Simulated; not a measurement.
**Formation energy and levels of the interstitial F_i (void) in BP (F-43m)**

Charge states of F_i (void) in BP (F-43m), set against the band edges. Model: a cell of 54 host atoms with 1 F put in.

Program: an electronic-structure code. Level of theory: place-levels on r2SCAN runs: charge-transition levels and formation energies with image-charge correction and potential alignment at the atomic sites; PAW set soft_1. Results are calculated unless marked as measured.

### Step 1. The starting structure

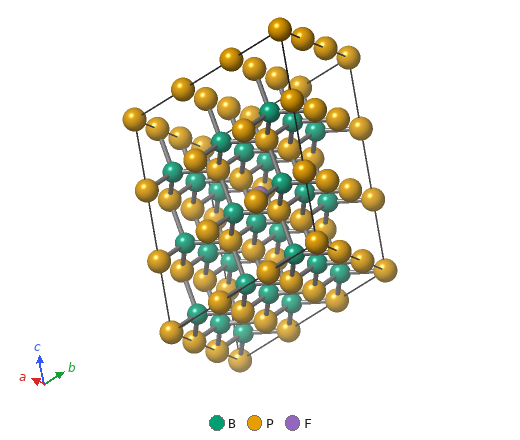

Start, viewed slightly off an axis; boron teal, phosphorus orange, fluorine purple. Bonds to atoms that aren't drawn are left out. Some periodic images of atoms are drawn too.

The cell holds 55 atoms: 27 B, 27 P and 1 F. Its edges and angles: a = 9.623 Å, b = 9.623 Å, c = 9.623 Å, α = 60.0°, β = 60.0°, γ = 60.0°. It derives from BP (space group F-43m). Nearest the centre at fractional (0.750, 0.083, 0.750): F55 at 0.00 Å, B41 at 1.96 Å, B5 at 1.96 Å, B37 at 1.96 Å, B47 at 1.96 Å, P52 at 2.27 Å, P36 at 2.27 Å, P54 at 2.27 Å.

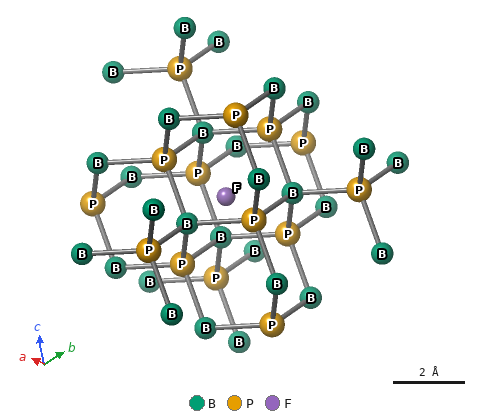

The atoms within 5 Å of the centre.

Coordinates:

```xyz
55
Lattice="0.0000 6.8046 6.8046 6.8046 0.0000 6.8046 6.8046 6.8046 0.0000" Properties=species:S:1:pos:R:3 pbc="T T T"
B     0.0000    0.0000    0.0000
P     3.4023    3.4023    3.4023
B     2.2682    2.2682    0.0000
P     5.6705    5.6705    3.4023
B     4.5364    4.5364    0.0000
P     7.9386    7.9386    3.4023
B     2.2682    0.0000    2.2682
P     5.6705    3.4023    5.6705
B     4.5364    2.2682    2.2682
P     7.9386    5.6705    5.6705
B     6.8046    4.5364    2.2682
P    10.2068    7.9386    5.6705
B     4.5364    0.0000    4.5364
P     7.9386    3.4023    7.9386
B     6.8046    2.2682    4.5364
P    10.2068    5.6705    7.9386
B     9.0727    4.5364    4.5364
P    12.4750    7.9386    7.9386
B     0.0000    2.2682    2.2682
P     3.4023    5.6705    5.6705
B     2.2682    4.5364    2.2682
P     5.6705    7.9386    5.6705
B     4.5364    6.8046    2.2682
P     7.9386   10.2068    5.6705
B     2.2682    2.2682    4.5364
P     5.6705    5.6705    7.9386
B     4.5364    4.5364    4.5364
P     7.9386    7.9386    7.9386
B     6.8046    6.8046    4.5364
P    10.2068   10.2068    7.9386
B     4.5364    2.2682    6.8046
P     7.9386    5.6705   10.2068
B     6.8046    4.5364    6.8046
P    10.2068    7.9386   10.2068
B     9.0727    6.8046    6.8046
P    12.4750   10.2068   10.2068
B     0.0000    4.5364    4.5364
P     3.4023    7.9386    7.9386
B     2.2682    6.8046    4.5364
P     5.6705   10.2068    7.9386
B     4.5364    9.0727    4.5364
P     7.9386   12.4750    7.9386
B     2.2682    4.5364    6.8046
P     5.6705    7.9386   10.2068
B     4.5364    6.8046    6.8046
P     7.9386   10.2068   10.2068
B     6.8046    9.0727    6.8046
P    10.2068   12.4750   10.2068
B     4.5364    4.5364    9.0727
P     7.9386    7.9386   12.4750
B     6.8046    6.8046    9.0727
P    10.2068   10.2068   12.4750
B     9.0727    9.0727    9.0727
P    12.4750   12.4750   12.4750
F     5.6705   10.2068    5.6705
```

The host's dielectric constants go in as inputs: 9.31 for the electrons alone, 9.42 with the ions, computed on the host (DFPT, PBEsol, on the r2SCAN cell), and a cell off the functional's own equilibrium shifts the ionic part.

The cell's shortest repeat is 9.6 Å.

### Step 2. The runs of each charge state

A transition level is the Fermi level at which two charge states cost the same, so each charge needs its own total energy, at its own relaxed structure.

Each atom starts 0.05 Å or so off its site in a random direction: a symmetric start keeps its symmetry, and would miss off-centre moves and Jahn–Teller distortions. Forces are taken on a 2×2×2 shifted mesh. The cell holds 1 electron more than the neutral one, with a uniform background that keeps it neutral on the whole.

The sampling was tested on the host first: at the k-points planned (1x1x1 shifted 0.25 0.25 0.25) its energy lies 0.152 eV an atom from the dense-mesh value, so the final energies take a denser sampling.

One state's input; the others differ in charge, spin, start and seed, and in occupations where the table says so.

qm1.relax/input.yaml reads:

```yaml
crystal:
  lattice:
    - [0.0, 2.26818541, 2.26818541]
    - [2.26818541, 0.0, 2.26818541]
    - [2.26818541, 2.26818541, 0.0]
  atoms:
    - { symbol: B, position: [0.0, 0.0, 0.0] }
    - { symbol: P, position: [0.75, 0.75, 0.75] }
  supercell: [3, 3, 3]
  defects: [{ interstitial: { symbol: F, position: [0.75, 0.083333, 0.75] } }]
total_charge: -1
basis:
  ecutwfc: 500
  xc_grid: 2
hamiltonian:
  xc: r2scan
  pseudopotentials: { kind: paw, paw: { folder: soft_1 } }
kpoints:
  mp_grid: { grid: [2, 2, 2], shift: [0.5, 0.5, 0.5] }
scf:
  occupations: { method: fixed }
  max_iter: 60
output:
  forces: true
  charged_corrections: { epsilon: 9.31, static_epsilon: 9.42 }
relax:
  f_tol: 0.02
  max_steps: 80
  random_displacement: { amplitude: 0.05, seed: 8638 }
checkpoint:
  write: "../qm1.relax.run"
  compress: false
  write_wavefunctions: true
  write_every: 100000
```

Launch:

```bash
dft run input.yaml --threads 4 --pin off --max-ram 7536MiB --backend cpu --events-out ev --progress --plain --runs-dir out
```

The run of this state that the levels use, under r2SCAN:

qm1.point/input.yaml reads:

```yaml
crystal:
  checkpoint: "../qm1.relax.run"
  host: checkpoint
total_charge: -1
basis:
  ecutwfc: 500
  xc_grid: 2
hamiltonian:
  xc: r2scan
  pseudopotentials: { kind: paw, paw: { folder: soft_1 } }
kpoints:
  mp_grid: { grid: [2, 2, 2], shift: [0.5, 0.5, 0.5] }
scf:
  occupations: { method: fixed }
  max_iter: 60
output:
  forces: true
  eigenvalues: true
  charged_corrections:
    epsilon: 9.31
    static_epsilon: 9.42
    defect_position: [0.75, 0.083333, 0.75]
  eigenstates: { localisation: true }
  populations: true
  band_densities: [{ bands: [v1, v1] }, { bands: [c1, c1] }]
  write_density: true
  write_potential: true
  volumetric_format: npy
  elf: true
checkpoint:
  read: "../qm1.relax.run"
  write: "../qm1.point.run"
  compress: false
  write_wavefunctions: false
  write_every: 100000
```

Relaxations under r2SCAN at a 2×2×2 shifted mesh; times on 4 threads of Arm Neoverse V1, shared host:

| charge | moment (μB) | occupations | outcome | steps | largest displacement against the far atoms (Å) | time |
| --- | --- | --- | --- | --- | --- | --- |
| −1 | 0 | fixed | converged | 6 | 0.06 | 2.9 min |
| 0 | 1 | fixed | converged | 6 | 0.19 | 7.1 min |

Single points under r2SCAN at a 2×2×2 shifted mesh; times on 4 threads of Arm Neoverse V1, shared host:

| charge | moment (μB) | occupations | outcome | time |
| --- | --- | --- | --- | --- |
| −1 | 0 | fixed | converged | 26 s |
| 0 | 1 | fixed | converged | 59 s |

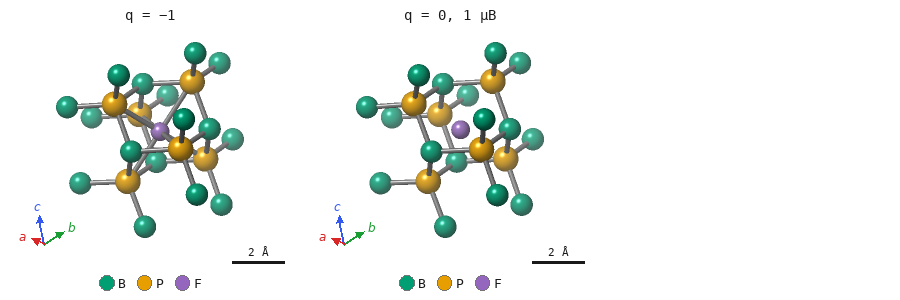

The structures near the centre after relaxation with r2SCAN, by charge.

Distances (Å) from F55 to the nearest atoms after relaxation with r2SCAN:

| charge | moment (μB) | 1. | 2. | 3. | 4. | 5. | 6. |
| --- | --- | --- | --- | --- | --- | --- | --- |
| −1 | 0 | B 2.02 | B 2.03 | B 2.03 | B 2.03 | P 2.32 | P 2.32 |
| 0 | 1 | B 1.93 | B 1.97 | B 2.01 | B 2.19 | P 2.23 | P 2.26 |

### Step 3. place-levels, r2SCAN

A charged cell interacts with its images and the background, and its potential has another zero than the host's. place-levels removes the first by a point-charge model, screened by the static dielectric constant since the ions have relaxed around the charge, and the second by comparing potentials at atoms far from the defect.

The host is a run of the defect-free crystal in the same cutoffs, grids and k-points, so that basis and sampling errors cancel in part in the differences. The host is run in a cell of 2 atoms on a matching mesh. Its band edges are searched through the zone by a band path, so the gap is smaller than, or equal to, that on the mesh. Chemical potentials are energies per atom of F (F2 molecule), run with the same functional and cutoff.

levels.point.yaml reads:

```yaml
host:
  run: host.point.run
states: [qm1.point.run, q0_M1.point.run]
geometry_from:
  qm1.point.run: qm1.relax.run
  q0_M1.point.run: q0_M1.relax.run
  host.point.run: host.relax.run
chemical_potentials:
  F:
    energy: -806.862156
    dataset: "<sha256 of the dataset>"
epsilon: 9.31
static_epsilon: 9.42
vertical:
  - { from: qm1.point.run, to: qm1.point_neutral.run }
```

Launch:

```bash
dft place-levels levels.point.yaml -- --threads 4 --pin off --max-ram 7536MiB
```

Numbers of over 12 decimals in the logs are rounded to 6 here.

Log:

```text
[... repeated set-up lines and file paths are left out, and long positions are rounded to six places ...]
(0/-1) 0.102 eV beneath the valence edge (-0.128 eV without the band-filling correction), in the valence band
formation energy of charge 0: +3.908 eV with the Fermi level at the valence edge
formation energy of charge -1: +3.806 eV with the Fermi level at the valence edge
vertical -1 to 0: no energy, since no alignment is typed
  the change from vertical[0].from (qm1.point.run) to vertical[0].to (qm1.point_neutral.run): by its potential at epsilon 9.31 it stands at 0.790 0.136 0.787, with an rms radius of about 4.7 Å (2.7 2.7 2.7 Å across the planes of the cell's vectors); [...]
  edges by r2scan, gap 1.407 eV; the host is sampled to repeats of 19.25 Å
  the defect's cells are sampled to repeats of 19.25 Å, like sampling
  charge 0: +0.011 eV for its dipole among its images, +0.000 omitted
  charge -1: -25544.4167 eV with its correction of +0.125 eV, at epsilon 9.42, aligned at sites: +0.1322 eV, mean over 24 atomic sites at or beyond 4.81 Å from the defect at [0.7500, 0.0833, 0.7500], with +0.000000 for the charge's moments and without [...]
  of states[1] (q0_M1.point.run): a band-filling correction moves a carrier to the host's band edge, which changes its energy by -0.026 eV; band_overlap_at_count; stability_check_not_made; of the run under geometry_from: band_overlap_at_count
  of states[0] (qm1.point.run): it parts from the run at its places by a charge that spreads by about 2.7 Å along one vector (1.4 Å or more is wide), by its potential at epsilon 9.31, taken for that of held ions (one typed too small widens it), where the cell [...]
  of vertical[0].from (qm1.point.run): it parts from the run at its places by a charge that spreads by about 2.7 Å along one vector (1.4 Å or more is wide), by its potential at epsilon 9.31, taken for that of held ions (one typed too small widens it), where [...]
  of vertical[0].to (qm1.point_neutral.run): band_overlap_at_count; stability_check_not_made
```

The job ended after 0.21 s (4 threads of Arm Neoverse V1, shared host).

Levels between the charges placed, in eV above the valence top:

|  | gap (eV) | (0/−1) |
| --- | --- | --- |
| r2SCAN | 1.41 | -0.10 |

Corrections by state:

| charge | moment (μB) | image terms and alignment (eV) | band filling (eV) | ε used | over the lowest of its charge, as the program ranks them, band filling apart (eV) |
| --- | --- | --- | --- | --- | --- |
| 0 | 1.0 | 0.011 | -0.026 | - | 0.000 |
| −1 | 0.0 | 0.125 | - | 9.42 | 0.000 |

The charged structures listed were also run neutral, and place-levels reads from each pair, by the potential or the spins, how wide the charge is by which they differ; that can be the carrier of either run.

| charge | rms radius (Å) | spread where it is widest against the cell (Å) | wide from (Å) | reading |
| --- | --- | --- | --- | --- |
| −1 | 4.7 | 2.72 | 1.36 | wide |

The neutral runs of these pairs need not share the spin of the lowest neutral state, and very wide values only mean spread over the cell.

From the program's caveats on the states, each cut to its opening words:

- charge 0 (1 μB): a band-filling correction moves a carrier to the host's band edge, which changes its energy by -0.026 eV
- charge 0 (1 μB): filled levels lie above empty ones at the fixed electron count
- charge 0 (1 μB): flagged: stability check not made
- charge −1: it parts from the run at its places by a charge that spreads by about 2.7 Å along one vector (1.4 Å or more is wide), by its potential at epsilon 9.31, taken [...]
- charge −1: its alignment with the host at atomic sites is doubtful: the mean over the far sites moves by +0.0666 eV from their farther parts to their nearer, more than [...]

The host's formation energy from the elements is -0.484 eV per atom; it sets how far the chemical potentials can move.

Limit set by the element alone; other compounds of these elements are not counted. Chemical potentials from the elements' reference states: B 0.00 eV, P -0.97 eV, F 0.00 eV. Formation energy by charge state (B-rich; gap 1.41 eV):

| charge | at valence top (eV) | at conduction bottom (eV) | correction included (eV) |
| --- | --- | --- | --- |
| 0 | 3.91 | 3.91 | -0.02 |
| −1 | 3.81 | 2.40 | 0.13 |

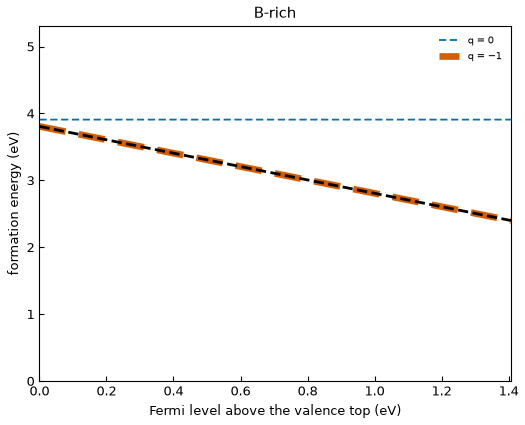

Formation energy against Fermi level; the thick line follows the lowest charge state.

Limit set by the element alone; other compounds of these elements are not counted. Chemical potentials from the elements' reference states: P 0.00 eV, B -0.97 eV, F 0.00 eV. Formation energy by charge state (P-rich; gap 1.41 eV):

| charge | at valence top (eV) | at conduction bottom (eV) | correction included (eV) |
| --- | --- | --- | --- |
| 0 | 3.91 | 3.91 | -0.02 |
| −1 | 3.81 | 2.40 | 0.13 |

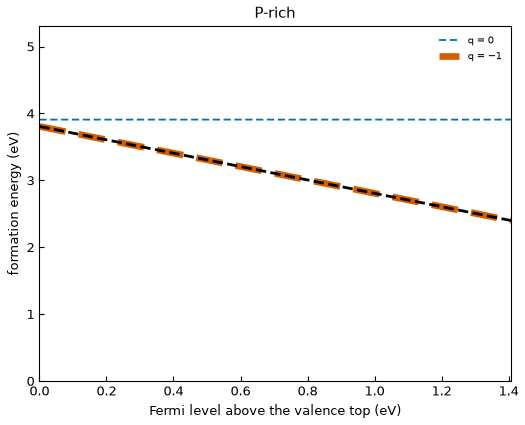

Formation energy against Fermi level; the thick line follows the lowest charge state.

Charge transition levels, in eV, zero at the valence-band top of the host:

|  | conduction bottom | valence top |
| --- | --- | --- |
| F_i (void) | 1.41 | 0.00 |

|  | level | energy (eV) |
| --- | --- | --- |
| F_i (void) | (0/−1) | -0.10 |

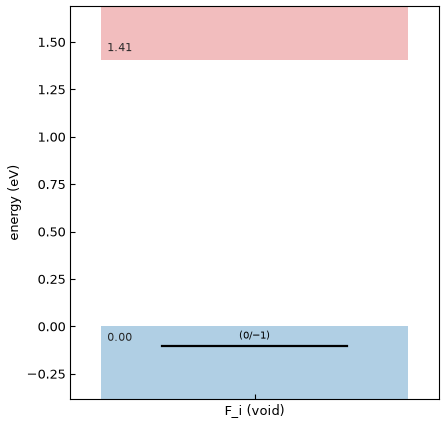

Charge transition levels. Shaded: valence and conduction bands.

### Step 4. Outcome

| Item | Value |
| --- | --- |
| gap of the host | 1.41 eV (r2SCAN) |
| level (0/minus 1) | 0.10 eV below the valence top (-0.13 eV above the valence top without the band-filling term) |
| lowest of the charges placed, just above the valence top (0.02 eV) | −1 |
| lowest of the charges placed, just below the conduction bottom (0.02 eV) | −1 |
| lowest formation energy at mid-gap of the charges run, B-rich | 3.10 eV |
| lowest formation energy at mid-gap of the charges run, P-rich | 3.10 eV |

**Reading.** Of the charges placed (−1 and 0), −1 is the lowest from 0.02 eV above the valence top to 0.02 eV below the conduction bottom, a gap of 1.41 eV. Charges above 0 and below −1 were not placed, so these runs say nothing of levels that involve them. States placed: 0 at 1 μB; −1 at 0 μB. Other spin states or structures, where not listed, weren't placed. The program finds carriers beyond a band edge of the host and adds a band-filling term at charge 0 (-0.03 eV); steps to such a charge show no bound level, and a defect level inside a band would be read the same way. F is taken at its element; compounds, which aren't counted here, bound the chemical potentials and would shift these formation energies. The program doubts the alignment of potentials for at least one state, a sign that the cell is small. What this leaves open: r2SCAN makes the gap too small and tends to spread out bound carriers; where a gas molecule sets a chemical potential or the host's formation energy, its binding is uncorrected.

[Logs are printed without paths, hosts, clocks, repeated set-up lines and the standing remarks that a program may print on its own settings, such as how far it seeks lower states.]

[Hosts, paths, dates, database ids (printed as entryN), source tags and the programs' standing remarks are cut or masked in the printed files.]

[Where a table of states has a column of steps, it counts the stored structures, which are thinned; the runs took as many ionic steps or more.]

[A defect's name tells the site on which it was built; relaxed atoms can leave that site.]

[For some hosts the program warned that the k-mesh of the response run may be too coarse for force constants and the static dielectric constant; such warnings are not shown here.]
